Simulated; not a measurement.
# BaSnF6 (R-3): V_F, q = −1, part 2 of 2

Aim: the structure, spin and electronic states of V_F in BaSnF6 (R-3) with charge −1. The model is a cell of 64 host atoms with 1 F taken out.

Plane-wave PAW DFT, LDA; relaxation and single points of a defect supercell at fixed charge in a uniform background.

So far: The starting structure; Geometry, LDA.

## (3) Single point on the relaxed structure

Level of this step: plane-wave PAW DFT, LDA; single point of a charged defect supercell on the structure relaxed with LDA.

The relaxed structure is kept and the sampling changed to a 2×2×2 shifted mesh. This run also reports how far each state near the gap is spread.

The sampling is now a 2×2×2 shifted mesh.

qm1.point/input.yaml reads:

```yaml
crystal:
  checkpoint: "../qm1.relax.run"
  host: checkpoint
total_charge: -1
basis:
  ecutwfc: 420
  xc_grid: 2
hamiltonian:
  xc: lda
kpoints:
  mp_grid: { grid: [2, 2, 2], shift: [0.5, 0.5, 0.5] }
scf:
  occupations: { method: fermi_dirac, width: 0.01 }
  max_iter: 60
output:
  forces: true
  eigenvalues: true
  charged_corrections:
    epsilon: [2.53, 2.53, 2.65]
    static_epsilon: [8.72, 8.72, 8.58]
    defect_position: [0.635119, 0.58194, 0.284689]
  eigenstates: { localisation: true }
  populations: true
  band_densities: [{ bands: [v1, v1] }, { bands: [c1, c1] }]
  write_density: true
  write_potential: true
  volumetric_format: npy
checkpoint:
  write: "../qm1.point.run"
  compress: false
  write_wavefunctions: false
  write_every: 100000
```

Command:

```console
> dft run input.yaml --threads 4 --pin off --max-ram 6594MiB --backend cpu --events-out ev --progress --plain --runs-dir out
```

Numbers of over 12 decimals in the logs are rounded to 6 here.

What it wrote:

```text
[...]
crystal.checkpoint: the structure is that of <dir>, a `relax` run, at its step 8: its result, under lda at a charge of -1 e; 63 atoms read, 0 with a starting moment; no density is read with it (checkpoint.read); crystal.structure_sha256 for this input is
[...]
Crystal: 63 atoms, lattice volume = 867.372 Å³
Basis set: ecut = 420 eV, 16907 PW (Γ), exchange–correlation on 144×144×144 points (8 copies of the dense FFT grid, shifted against one another)
Bands: 324, of which v1, the nominal top of the filled ones, is band 261 counted from 1 (260 counted from 0)
Symmetry: 1 space group operations
[...]
k-points: 4 of 8 (time reversal used)
[...]
SCF iter   1: F=—  HF=-130636.305325 eV  |F-HF|=—  |Δ(HF+E_count)|=         —  Δρ=2.58e-2  dr2=4.32e0  ethr=1.77e-3  ⟨swp⟩=7.5  Hψ=6167  notcnv=0  defer=107
[...]
SCF iter   9: F=-130634.922471 eV  HF=-130634.922471 eV  |F-HF|=1.08e-8  |Δ(HF+E_count)|=   5.69e-7  Δρ=3.30e-6  dr2=8.44e-8  ethr=1.92e-11  ⟨swp⟩=18.8  Hψ=14094  notcnv=0
SCF 1 converged in 9 iterations: F = -130634.922471 eV  dr2 = 8.44e-8
[...]
SCF converged after 9 iterations
Free energy (F): -130634.922471 eV
[...]
Internal energy: -130634.922471 eV  (E = F + TS)
E sigma→0 (E₀):  -130634.922471 eV
Fermi energy:    8.405536 eV
[...]
--- Forces (eV/Å), atoms counted from 1 ---
  atom   1  Ba    -0.00379648    -0.01047594    -0.00242385
  atom   2  Sn     0.00059493     0.00195288     0.00407667
  [... 4 atoms left out ...]
  atom   7  F     -0.00319532    -0.00712909    -0.01132827
  [... 13 atoms left out ...]
  atom  21  F     -0.02725254    -0.02321579    -0.00502380
  [... 16 atoms left out ...]
  atom  38  F      0.00296303    -0.01364516     0.00332412
  [... 1 atom left out ...]
  atom  40  F     -0.00156808    -0.00086814    -0.00658880
  [... 8 atoms left out ...]
  atom  49  Ba     0.00488798    -0.01068118     0.04095963
  atom  50  Sn     0.04271155    -0.12102140    -0.08384980
  atom  51  F      0.04983517     0.07847417    -0.04822733
  [... 3 atoms left out ...]
  atom  55  F     -0.08478237     0.05245135    -0.05293384
  atom  56  Ba     0.00144727     0.03569980     0.00244366
  [... 2 atoms left out ...]
  atom  59  F      0.01212349    -0.02681828     0.02225197
  [... 4 atoms left out ...]
  max |Σ_I F_I| component: 1.10e-4 eV/Å
[...]
F Makov-Payne    = n/a  (the rows are of the electrons' constant alone; dft place-levels tells what screens the charge)
[...]
--- Band table (eV) ---
[...]
[... further k-points left out ...]
--- Löwdin populations: 63 sites ---
  site symbol       q [e]
     0     Ba      8.1913
     1     Sn     12.0922
  [... 4 atoms left out ...]
     6      F      7.5610
  [... 13 atoms left out ...]
    20      F      7.5581
  [... 16 atoms left out ...]
    37      F      7.5660
  [... 1 atom left out ...]
    39      F      7.5564
  [... 8 atoms left out ...]
    48     Ba      8.2077
    49     Sn     13.0393
    50      F      7.6439
  [... 3 atoms left out ...]
    54      F      7.6451
    55     Ba      8.1984
  [... 2 atoms left out ...]
    58      F      7.5531
  [... 4 atoms left out ...]
  spilling = 0.005892 (of n_electrons = 522.000000)
--- Band densities, each state counted as filled ---
  window                                       electrons  max residual (eV)  cut levels
  bands: [v1, v1]                               2.000000             2.4e-9           0
  bands: [c1, c1]                               2.000000             9.0e-5           0
```

Run time: 2 min. Hardware: 4 threads of Arm Neoverse V1, shared host; peak memory 4.6 GiB; 7.8 min of CPU time.

Under LDA at a 2×2×2 shifted mesh the largest force component on this structure is 0.12 eV/Å, so it isn't at rest in these settings.

From eigenstates.tsv, first k-point; energies on the run's zero. The participation number counts the atoms that a state is spread over, of 63; bands count from 0.

```csv
spin,band,energy (eV),occupation,participation,largest share on,share
both,255,4.313,2.00,3.7,F52,0.48
both,256,4.354,2.00,5.5,F51,0.33
both,257,4.507,2.00,4.5,F54,0.33
both,258,4.518,2.00,4.8,F55,0.28
both,259,4.678,2.00,5.1,F51,0.25
both,260,7.273,2.00,4.2,Sn50,0.44
both,261,9.642,0.00,40.1,Sn2,0.08
both,262,9.971,0.00,24.1,Sn57,0.11
both,263,9.995,0.00,24.5,Sn34,0.10
both,264,10.162,0.00,28.7,Sn34,0.09
both,265,10.193,0.00,23.9,Sn57,0.12
```

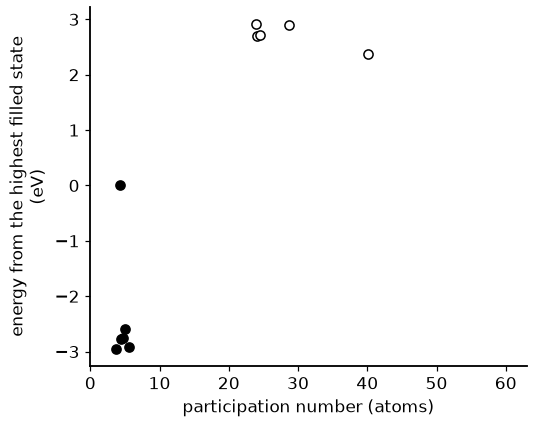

States next to the filling edge at the first k-point: energy against spread. Filled marks are occupied, open marks empty.

Under LDA at the first k-point of a 2×2×2 shifted mesh, the highest filled state is spread over 4 of 63 atoms, and the lowest empty one, 2.37 eV above it, is spread over 40 of 63 atoms.

Löwdin populations of the atoms near the centre, and their excess over far atoms of the same element, which can also hold differences between inequivalent host sites (the log counts sites from 0):

```csv
atom,distance from the centre (Å),electrons,excess
Sn50,1.60,13.039,0.945
F38,2.57,7.566,0.008
F21,2.61,7.558,0.000
F7,2.70,7.561,0.003
F55,2.73,7.645,0.087
F51,2.76,7.644,0.086
Ba56,2.81,8.198,0.003
Ba49,2.87,8.208,0.013
```

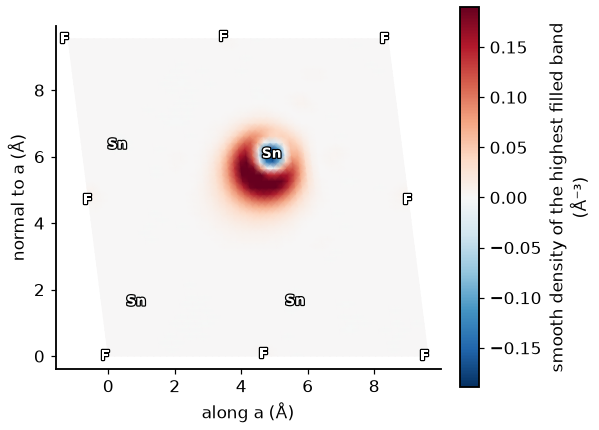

Smooth density of the highest filled band in the ab plane at fractional z = 0.283, through the centre, with atoms of Sn and F within 0.45 Å of it.

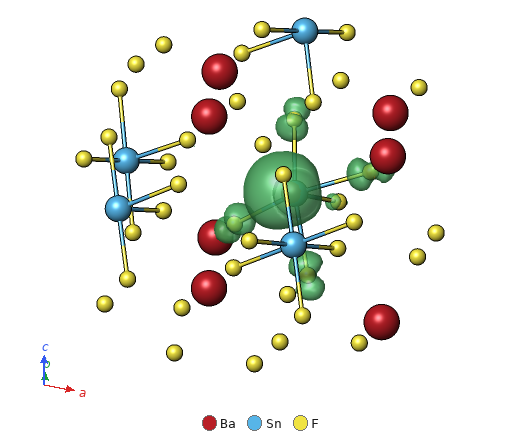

Surfaces of smooth density of the highest filled band = ±0.088 Å⁻³, which hold about 50 % of the integral of its size. The two colours are the two signs. Atoms within 5.5 Å of the centre are drawn.

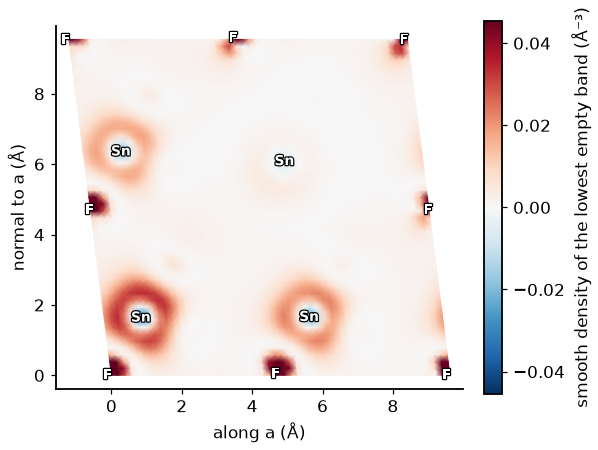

Smooth density of the lowest empty band in the ab plane at fractional z = 0.283, through the centre, with atoms of Sn and F within 0.45 Å of it.

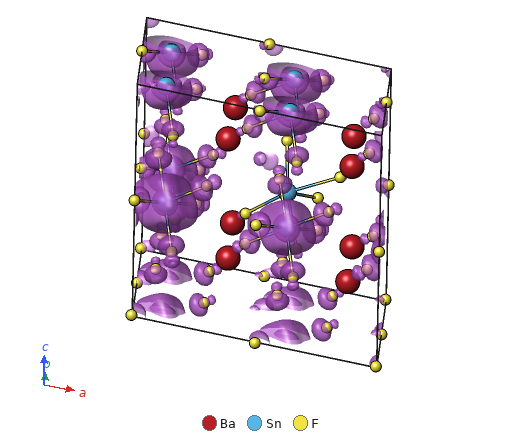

Surfaces of smooth density of the lowest empty band = ±0.011 Å⁻³, which hold about 50 % of the integral of its size. The two colours are the two signs. Bonds to atoms that aren't drawn are left out.

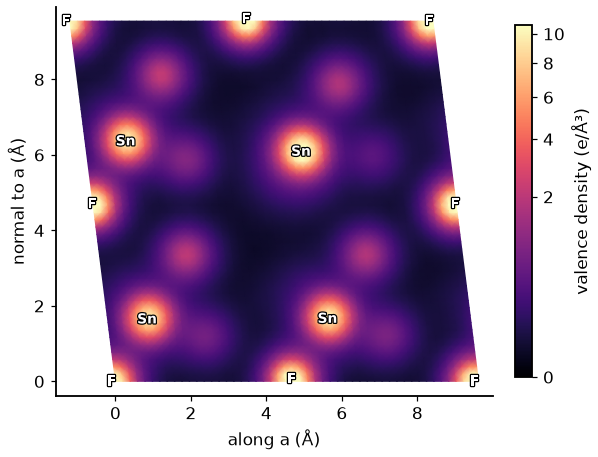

Valence density in the ab plane at fractional z = 0.283, through the centre, with atoms of Sn and F within 0.45 Å of it. It is the smooth field of the valence electrons, not physical close to the nuclei. The colour scale is stretched toward low values.

## (4) One more run at this charge

The first relaxation is repeated from another random start, with a change in its input.

qm1.try0/input.yaml reads:

```yaml
crystal:
  lattice:
    - [7.21726092, 4.1668875, 4.80695195]
    - [-7.21726092, 4.1668875, 4.80695195]
    - [0.0, -8.3337751, 4.80695187]
  atoms:
    - { symbol: Ba, position: [0.0, 0.0, 0.0] }
    - { symbol: Sn, position: [0.25, 0.25, 0.25] }
[... 4 atom lines left out ...]
    - { symbol: F, position: [0.36605105, 0.42269629, 0.21671896] }
[... 13 atom lines left out ...]
    - { symbol: F, position: [0.42269629, 0.71671896, 0.36605105] }
[... 16 atom lines left out ...]
    - { symbol: F, position: [0.71671896, 0.36605105, 0.42269629] }
    - { symbol: F, position: [0.86605105, 0.42269629, 0.21671896] }
    - { symbol: F, position: [0.57730371, 0.28328104, 0.13394895] }
[... 8 atom lines left out ...]
    - { symbol: Ba, position: [0.5, 0.5, 0.0] }
    - { symbol: Sn, position: [0.75, 0.75, 0.25] }
    - { symbol: F, position: [0.78328104, 0.63394895, 0.07730371] }
    - { symbol: F, position: [0.92269629, 0.71671896, 0.36605105] }
    - { symbol: F, position: [0.71671896, 0.86605105, 0.42269629] }
[... 1 atom line left out ...]
    - { symbol: F, position: [0.57730371, 0.78328104, 0.13394895] }
    - { symbol: Ba, position: [0.5, 0.5, 0.5] }
[... 6 atom lines left out ...]
    - { symbol: F, position: [0.57730371, 0.78328104, 0.63394895] }
  host:
    repeats: [2, 2, 2]
    atoms:
      - { symbol: Ba, position: [0.0, 0.0, 0.0] }
      - { symbol: Sn, position: [0.5, 0.5, 0.5] }
      # ... 6 more atoms of the perfect host
total_charge: -1
basis:
  ecutwfc: 420
  xc_grid: 2
hamiltonian:
  xc: lda
kpoints:
  mp_grid: { grid: [1, 1, 1] }
scf:
  occupations: { method: fermi_dirac, width: 0.2 }
  max_iter: 60
output:
  forces: true
  charged_corrections:
    epsilon: [2.53, 2.53, 2.65]
    static_epsilon: [8.72, 8.72, 8.58]
    defect_position: [0.635119, 0.58194, 0.284689]
relax:
  f_tol: 0.02
  max_steps: 40
  random_displacement: { amplitude: 0.03, seed: 2799 }
```

What it wrote:

```text
[...]
band count auto-derived: 335 (N_el = 522.0; filled up to band 261; 324 by the electrons, moments and atoms)
[...]
Crystal: 63 atoms, lattice volume = 867.372 Å³
Basis set: ecut = 420 eV, 16907 PW (Γ), exchange–correlation on 144×144×144 points (8 copies of the dense FFT grid, shifted against one another)
Bands: 335, of which v1, the nominal top of the filled ones, is band 261 counted from 1 (260 counted from 0)
Symmetry: 1 space group operations
k-points: 1
[...]
SCF iter   1: F=—  HF=-130635.452824 eV  |F-HF|=—  |Δ(HF+E_count)|=         —  Δρ=2.87e-2  dr2=8.48e0  ethr=1.77e-3  ⟨swp⟩=11.0  Hψ=1839  notcnv=0  defer=7
[...]
SCF iter   9: F=-130633.107009 eV  HF=-130633.107009 eV  |F-HF|=3.18e-8  |Δ(HF+E_count)|=   2.11e-6  Δρ=7.99e-6  dr2=5.27e-7  ethr=1.92e-9  ⟨swp⟩=4.0  Hψ=1068  notcnv=0
SCF 1 converged in 9 iterations: F = -130633.107009 eV  dr2 = 5.27e-7
[...]
relax step   1: F+E_penalty+E_count = -130633.10700896 eV  Δ(F+E_penalty+E_count) = +0.000e0 eV  max|allowed force component| = 1.974e0 eV/Å  Δτ_max = 0.0000 Å  (9 SCF iters, dr2 threshold 1.00e-5 eV, accepted)
[...]
relax step   2: F+E_penalty+E_count = -130633.98299969 eV  Δ(F+E_penalty+E_count) = -8.760e-1 eV  max|allowed force component| = 1.841e0 eV/Å  Δτ_max = 0.1923 Å  (7 SCF iters, dr2 threshold 1.00e-4 eV, accepted)
[...]
relax step   5: F+E_penalty+E_count = -130634.77980856 eV  Δ(F+E_penalty+E_count) = -1.445e-1 eV  max|allowed force component| = 2.410e-1 eV/Å  Δτ_max = 0.0768 Å  (9 SCF iters, accepted)
[...]
[... 4 atoms left out ...]
  atom   7  F     -0.00079329     0.00051103    -0.00002938
  [... 13 atoms left out ...]
  atom  21  F     -0.00076123    -0.00029480    -0.00023744
  [... 16 atoms left out ...]
  atom  38  F      0.00240368    -0.00125725     0.00085039
  [... 10 atoms left out ...]
  atom  49  Ba     0.00281788     0.00089563     0.00400107
  atom  50  Sn    -0.00074731    -0.01039118     0.00914509
  atom  51  F     -0.00010280     0.00460459    -0.00315873
  atom  52  F     -0.00216437    -0.00061481    -0.00178333
  atom  53  F      0.00201504     0.00347728    -0.00690770
  [... 1 atom left out ...]
  atom  55  F     -0.00299136     0.00042264    -0.00287276
  atom  56  Ba     0.00136112    -0.00203005     0.00029181
  [... 7 atoms left out ...]
  max |Σ_I F_I| component: 9.65e-5 eV/Å
[...]
--- Band table (eV) ---
[...]
--- Relaxed structure (9 steps of the walk, 7 accepted, 0 SCFs on fresh bases) ---
  F+E_penalty+E_count = -130634.79670272 eV   max|allowed force component| = 1.039e-2 eV/Å
  atoms:
    - { symbol: Ba, position: [-0.007422, -0.006981, 0.009872] }
    - { symbol: Sn, position: [0.251530, 0.252604, 0.248383] }
    [... 4 atoms left out ...]
    - { symbol: F, position: [0.373259, 0.424762, 0.219733] }
    [... 13 atoms left out ...]
    - { symbol: F, position: [0.427897, 0.708040, 0.362187] }
    [... 16 atoms left out ...]
    - { symbol: F, position: [0.711658, 0.378618, 0.415823] }
    [... 10 atoms left out ...]
    - { symbol: Ba, position: [0.504224, 0.508719, -0.007382] }
    - { symbol: Sn, position: [0.733955, 0.718333, 0.266532] }
    - { symbol: F, position: [0.778818, 0.623670, 0.059368] }
    - { symbol: F, position: [0.946622, 0.721847, 0.377903] }
    - { symbol: F, position: [0.722658, 0.885391, 0.438182] }
    [... 1 atom left out ...]
    - { symbol: F, position: [0.563450, 0.777260, 0.119884] }
    - { symbol: Ba, position: [0.494490, 0.498049, 0.507457] }
    [... 7 atoms left out ...]
[key lines of the parts left out:]
SCF converged after 6 iterations
Free energy (F): -130634.796703 eV
Fermi energy:    8.191616 eV
```

Elapsed: 66 s, on 4 threads; peak memory 1.1 GiB.

What was changed: wide smearing. The energy moves by 4.3 meV alone, so this change doesn't matter here.

From the caveats of place-levels on the LDA run of this state at a 2×2×2 shifted mesh, each cut to its opening words:

- charge −1: how wide its charge is, is not read beside other atoms or cores, and a band state would take no correction
- charge −1: its alignment with the host at atomic sites is doubtful: the mean over the far sites moves by -0.0742 eV from their farther parts to their nearer, more than [...]

## (5) Outcome

```yaml
charge: −1
total_moment: none, the run has no spin polarisation
energy_gained_in_the_first_finished_relaxation_of_this_state_as_set_up: 1.88 eV, from the randomly displaced start
largest_displacement_from_the_ideal_sites: 0.39 Å
atoms_nearest_to_the_centre: Sn 1.60, F 2.57, F 2.61, F 2.70, F 2.73, F 2.76, Ba 2.81 Å
correction_by_place_levels_image_charge_and_alignment_lda: 0.31 eV
highest_filled_state_at_the_first_k_point: spread over 4 of 63 atoms
lowest_empty_state_at_the_first_k_point: 2.37 eV above it, spread over 40 of 63 atoms
```

At charge −1 the cell relaxes by 1.88 eV from its start (a figure that depends in part on that start) in its first finished relaxation; after the last one (LDA) atoms stand up to 0.39 Å from the ideal sites; at the first k-point the highest filled state is spread over 4 of 63 atoms and the lowest empty one lies 2.37 eV above it. place-levels (LDA) holds charge −1 at 0 μB, and puts (0/−1) at 4.01 eV above the valence top, with a gap of 5.42 eV. The energy fell by 1.880 eV from the randomly displaced start; against the sites as typed, Sn50 ends farthest off, by 0.39 Å, once the mean shift is taken out. What this leaves open: LDA makes the gap too small and tends to spread out bound carriers; spin–orbit coupling, which can matter with heavy atoms, is left out; force components of up to 0.12 eV/Å remain in a run at the final settings.

[Logs are printed without paths, hosts, clocks, repeated set-up lines and the standing remarks that a program may print on its own settings, such as how far it seeks lower states.]

[Hosts, paths, dates, database ids (printed as entryN), source tags and the programs' standing remarks are cut or masked in the printed files.]

[A defect's name tells the site on which it was built; relaxed atoms can leave that site.]

[For some hosts the program warned that the k-mesh of the response run may be too coarse for force constants and the static dielectric constant; such warnings are not shown here.]
